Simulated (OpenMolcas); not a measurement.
# Multiconfigurational calculation for Co⁴⁺

Co⁴⁺, among 4 point charges of −0.75 e at 2.02 Å, tetrahedron (Td), whose field is part of the energies. Computed at this level: state-averaged SS-CASPT2, IPEA shift 0.25, imaginary shift 0.1 hartree, closed shells 3s 3p correlated, active space 5 electrons in the shell 3d, basis ANO-RCC-VDZP, DKH2 scalar Hamiltonian, spin-orbit coupling by RASSI with atomic mean-field integrals (OpenMolcas).

**The input**
```
&GATEWAY
Coord
1

Co 0.0 0.0 0.0
Basis=ANO-RCC-VDZP
Group=NoSym
NoMove
AngMom=0.0 0.0 0.0
AMFI
XField
4 Angstrom 0
1.166248 1.166248 1.166248 -0.750000
1.166248 -1.166248 -1.166248 -0.750000
-1.166248 1.166248 -1.166248 -0.750000
-1.166248 -1.166248 1.166248 -0.750000
&SEWARD
&RASSCF
FileOrb=start.orb
Symmetry=1
Spin=6
nActEl=5 0 0
Inactive=9
Ras2=5
CIRoot=1 1 1
SDav=1
CIMx=300
Iter=120 100
PrWF=0.3
OrbListing=Nothing
MaxOrb=0
>>> COPY $Project.JobIph JOB001
&RASSCF
FileOrb=start.orb
Symmetry=1
Spin=4
nActEl=5 0 0
Inactive=9
Ras2=5
CIRoot=24 24 1
SDav=24
CIMx=300
Iter=120 100
PrWF=0.3
OrbListing=Nothing
MaxOrb=0
>>> COPY $Project.JobIph JOB002
&RASSCF
FileOrb=start.orb
Symmetry=1
Spin=2
nActEl=5 0 0
Inactive=9
Ras2=5
CIRoot=75 75 1
SDav=75
CIMx=300
Iter=120 100
PrWF=0.3
OrbListing=Nothing
MaxOrb=0
>>> COPY $Project.JobIph JOB003
&RASSI
NrOfJobIphs=3 1 24 75
1
1 2 3 4 5 6 7 8 9 10 11 12 13 14 15 16 17 18 19 20 21 22 23 24
1 2 3 4 5 6 7 8 9 10 11 12 13 14 15 16 17 18 19 20 21 22 23 24 25 26 27
28 29 30 31 32 33 34 35 36 37 38 39 40 41 42 43 44 45 46 47 48 49 50 51
52 53 54 55 56 57 58 59 60 61 62 63 64 65 66 67 68 69 70 71 72 73 74 75
IphNames
JOB001
JOB002
JOB003
EJob
SpinOrbit
DIPRint=1.0
SOCoupling=1000.0
Subsets=2
Property=9
'ANGMOM' 1 'ANGMOM' 2 'ANGMOM' 3 'MLTPL  1' 1 'MLTPL  1' 2 'MLTPL  1' 3
'AMFI' 1 'AMFI' 2 'AMFI' 3
SOProperty=3
'ANGMOM' 1 'ANGMOM' 2 'ANGMOM' 3
>>> COPY JOB001 $Project.JobIph
&CASPT2
Multistate=1 1
Frozen=5
IPEA=0.25
Imaginary=0.1
MaxIter=60
WThr=0.0 0.3 0.05
PrWF=0.5
NoMix
>>> COPY JOB002 $Project.JobIph
&CASPT2
Multistate=24 1 2 3 4 5 6 7 8 9 10 11 12 13 14 15 16 17 18 19 20 21 22
23 24
NoMult
Frozen=5
IPEA=0.25
Imaginary=0.1
MaxIter=60
WThr=0.0 0.3 0.05
PrWF=0.5
NoMix
>>> COPY JOB003 $Project.JobIph
&CASPT2
Multistate=75 1 2 3 4 5 6 7 8 9 10 11 12 13 14 15 16 17 18 19 20 21 22
23 24 25 26 27 28 29 30 31 32 33 34 35 36 37 38 39 40 41 42 43 44 45 46
47 48 49 50 51 52 53 54 55 56 57 58 59 60 61 62 63 64 65 66 67 68 69 70
71 72 73 74 75
NoMult
Frozen=5
IPEA=0.25
Imaginary=0.1
MaxIter=60
WThr=0.0 0.3 0.05
PrWF=0.5
NoMix
```

The file start.orb holds starting orbitals from an earlier step. A driver script formed the levels outside the program, from RASSI's spin-orbit matrix and the CASPT2 energies (for multi-state variants, the effective Hamiltonian), averaged over the components of each term or state. The log and the time are those of the CASPT2 step.

Command:
```bash
OMP_NUM_THREADS=1 MOLCAS_MEM=1689 MOLCAS_PROJECT=a pymolcas a.inp > a.log  # once for each step of the input, in one work folder
```

**The program's output (extracts)**
```
--- CASPT2 ---
Orbital specifications:
      -----------------------

      Symmetry species                           1
                                                 a
      Frozen orbitals                            5
      Inactive orbitals                          4
      Active orbitals                            5
      Secondary orbitals                        20
      Deleted orbitals                           0
      Number of basis functions                 34
Type of calculation                        SS-CASPT2
      Fock operator                              state-specific
      IPEA shift                                 0.25
      Real shift                                 0.00
      Imaginary shift                            0.10
      The input orbitals will be transformed to quasi-canonical
Reference energy:       -1391.1774541278
      E2 (Non-variational):      -0.2475717389
      Shift correction:          -0.0000448953
      E2 (Variational):          -0.2476166343
      Total energy:           -1391.4250707621
      Residual norm:              0.0000004838
      Reference weight:           0.96924
      Contributions to the CASPT2 correlation energy
      Active & Virtual Only:         -0.0448966067
      One Inactive Excited:          -0.1308258792
      Two Inactive Excited:          -0.0718492529
::    CASPT2 Root  1     Total energy:  -1391.42507076
--- CASPT2 ---
Orbital specifications:
      -----------------------

      Symmetry species                           1
                                                 a
      Frozen orbitals                            5
      Inactive orbitals                          4
      Active orbitals                            5
      Secondary orbitals                        20
      Deleted orbitals                           0
      Number of basis functions                 34
Type of calculation                        SS-CASPT2
      Fock operator                              state-specific
      IPEA shift                                 0.25
      Real shift                                 0.00
      Imaginary shift                            0.10
      The input orbitals will be transformed to quasi-canonical
Reference energy:       -1390.9851438187
      E2 (Non-variational):      -0.2575680958
      Shift correction:          -0.0000502518
      E2 (Variational):          -0.2576183477
      Total energy:           -1391.2427621663
      Residual norm:              0.0000002052
      Reference weight:           0.96733
      Contributions to the CASPT2 correlation energy
      Active & Virtual Only:         -0.0472191470
      One Inactive Excited:          -0.1398126331
      Two Inactive Excited:          -0.0705363157
Reference energy:       -1390.9851438186
      E2 (Non-variational):      -0.2576610970
      Shift correction:          -0.0000503064
      E2 (Variational):          -0.2577114034
      Total energy:           -1391.2428552220
      Residual norm:              0.0000002033
      Reference weight:           0.96730
      Contributions to the CASPT2 correlation energy
      Active & Virtual Only:         -0.0472268302
      One Inactive Excited:          -0.1398858133
      Two Inactive Excited:          -0.0705484535
::    CASPT2 Root  1     Total energy:  -1391.24276217
::    CASPT2 Root  2     Total energy:  -1391.24285522
::    CASPT2 Root  3     Total energy:  -1391.24294598
::    CASPT2 Root  4     Total energy:  -1391.24226173
::    CASPT2 Root  5     Total energy:  -1391.24264094
::    CASPT2 Root  6     Total energy:  -1391.24255088
::    CASPT2 Root  7     Total energy:  -1391.24243409
::    CASPT2 Root  8     Total energy:  -1391.24250313
::    CASPT2 Root  9     Total energy:  -1391.24238519
::    CASPT2 Root 10     Total energy:  -1391.22589667
::    CASPT2 Root 11     Total energy:  -1391.22590543
::    CASPT2 Root 12     Total energy:  -1391.22585487
::    CASPT2 Root 13     Total energy:  -1391.20685880
::    CASPT2 Root 14     Total energy:  -1391.20689510
::    CASPT2 Root 15     Total energy:  -1391.20669192
::    CASPT2 Root 16     Total energy:  -1391.20674234
::    CASPT2 Root 17     Total energy:  -1391.20673288
::    CASPT2 Root 18     Total energy:  -1391.12841803
::    CASPT2 Root 19     Total energy:  -1391.12787895
::    CASPT2 Root 20     Total energy:  -1391.12750081
::    CASPT2 Root 21     Total energy:  -1391.12753075
::    CASPT2 Root 22     Total energy:  -1391.12772006
::    CASPT2 Root 23     Total energy:  -1391.12775606
::    CASPT2 Root 24     Total energy:  -1391.12746890
--- CASPT2 ---
Orbital specifications:
      -----------------------

      Symmetry species                           1
                                                 a
      Frozen orbitals                            5
      Inactive orbitals                          4
      Active orbitals                            5
      Secondary orbitals                        20
      Deleted orbitals                           0
      Number of basis functions                 34
Type of calculation                        SS-CASPT2
      Fock operator                              state-specific
      IPEA shift                                 0.25
      Real shift                                 0.00
      Imaginary shift                            0.10
      The input orbitals will be transformed to quasi-canonical
Reference energy:       -1390.9035156730
      E2 (Non-variational):      -0.2548715352
      Shift correction:          -0.0000483662
      E2 (Variational):          -0.2549199014
      Total energy:           -1391.1584355744
      Residual norm:              0.0000000966
      Reference weight:           0.96803
      Contributions to the CASPT2 correlation energy
      Active & Virtual Only:         -0.0441624548
      One Inactive Excited:          -0.1479061451
      Two Inactive Excited:          -0.0628029353
Reference energy:       -1390.9035156730
      E2 (Non-variational):      -0.2549001152
      Shift correction:          -0.0000484192
      E2 (Variational):          -0.2549485344
      Total energy:           -1391.1584642075
      Residual norm:              0.0000000966
      Reference weight:           0.96802
      Contributions to the CASPT2 correlation energy
      Active & Virtual Only:         -0.0441756990
      One Inactive Excited:          -0.1479213709
      Two Inactive Excited:          -0.0628030453
::    CASPT2 Root  1     Total energy:  -1391.15843557
::    CASPT2 Root  2     Total energy:  -1391.15846421
::    CASPT2 Root  3     Total energy:  -1391.15850299
::    CASPT2 Root  4     Total energy:  -1391.15870210
::    CASPT2 Root  5     Total energy:  -1391.15877080
::    CASPT2 Root  6     Total energy:  -1391.15876339
::    CASPT2 Root  7     Total energy:  -1391.15834595
::    CASPT2 Root  8     Total energy:  -1391.15814803
::    CASPT2 Root  9     Total energy:  -1391.15846611
::    CASPT2 Root 10     Total energy:  -1391.15853590
::    CASPT2 Root 11     Total energy:  -1391.15821180
::    CASPT2 Root 12     Total energy:  -1391.15825174
::    CASPT2 Root 13     Total energy:  -1391.15833695
::    CASPT2 Root 14     Total energy:  -1391.14270037
::    CASPT2 Root 15     Total energy:  -1391.14270400
::    CASPT2 Root 16     Total energy:  -1391.14274538
::    CASPT2 Root 17     Total energy:  -1391.14313007
::    CASPT2 Root 18     Total energy:  -1391.14313263
::    CASPT2 Root 19     Total energy:  -1391.13562185
::    CASPT2 Root 20     Total energy:  -1391.13545970
::    CASPT2 Root 21     Total energy:  -1391.13543555
::    CASPT2 Root 22     Total energy:  -1391.13600814
::    CASPT2 Root 23     Total energy:  -1391.13430767
::    CASPT2 Root 24     Total energy:  -1391.13437436
::    CASPT2 Root 25     Total energy:  -1391.13433457
::    CASPT2 Root 26     Total energy:  -1391.10712405
::    CASPT2 Root 27     Total energy:  -1391.10715024
::    CASPT2 Root 28     Total energy:  -1391.10705589
::    CASPT2 Root 29     Total energy:  -1391.10712547
::    CASPT2 Root 30     Total energy:  -1391.10718797
```

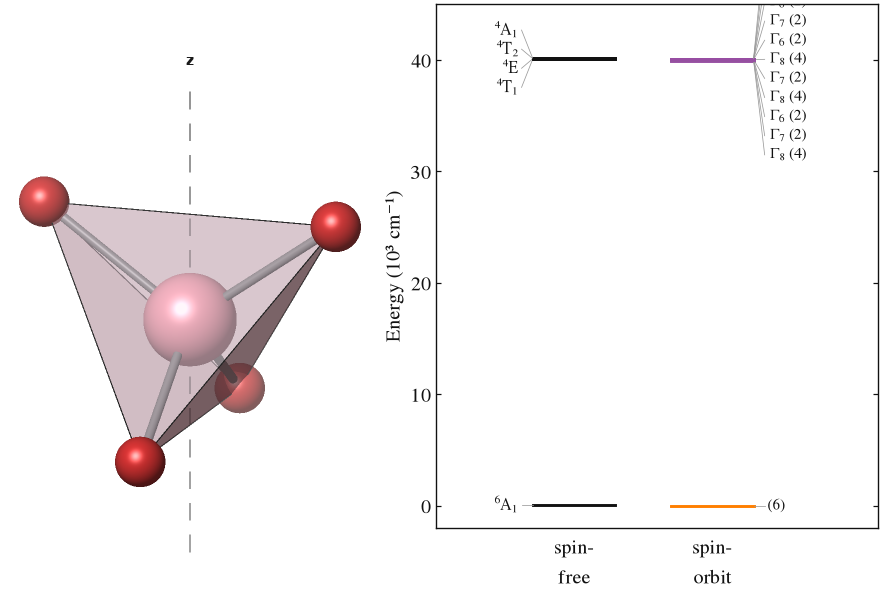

Fig. 1: Co⁴⁺ (3d⁵) among 4 point charges of −0.75 e at 2.02 Å, arranged as: tetrahedron (Td), with its levels. Labels give the representation in O, Td, D4 or D3 as the site allows (double group for half-integer spin) where it could be assigned and, in brackets, the degeneracy; spin-free states, where drawn, share the zero of the spin-orbit levels. The ground level is 6-fold degenerate, 100 % from states of spin multiplicity 6. The next level lies at 40,000 cm⁻¹ (Γ₈). The lowest spin-free state is ⁶A₁, from the free-ion S term.

**Key numbers**

- outcome: converged
- energy of the lowest spin-free term: −1391.42507 hartree
- energy of the lowest spin-orbit level: −1391.42533 hartree
- CASPT2 correlation energy: −0.2476 hartree
- largest spread among components of a term: 87.1 cm⁻¹
- lowest reference weight: 0.960
- hardware: 1 thread of Intel Xeon @ 2.90GHz (Ice Lake), 64 GiB of memory available, shared host
- wall time: 9.4 s
- peak memory: 0.35 GiB

**Remarks**

The components of ²T1, which symmetry makes degenerate, are split by 87 cm⁻¹ in CASPT2, and those of 6 more by over 50 cm⁻¹. This is an artefact; the levels of such states rest on averages and are uncertain by about as much. Caveats: point charges lack covalency, field too small at true ligand charges.
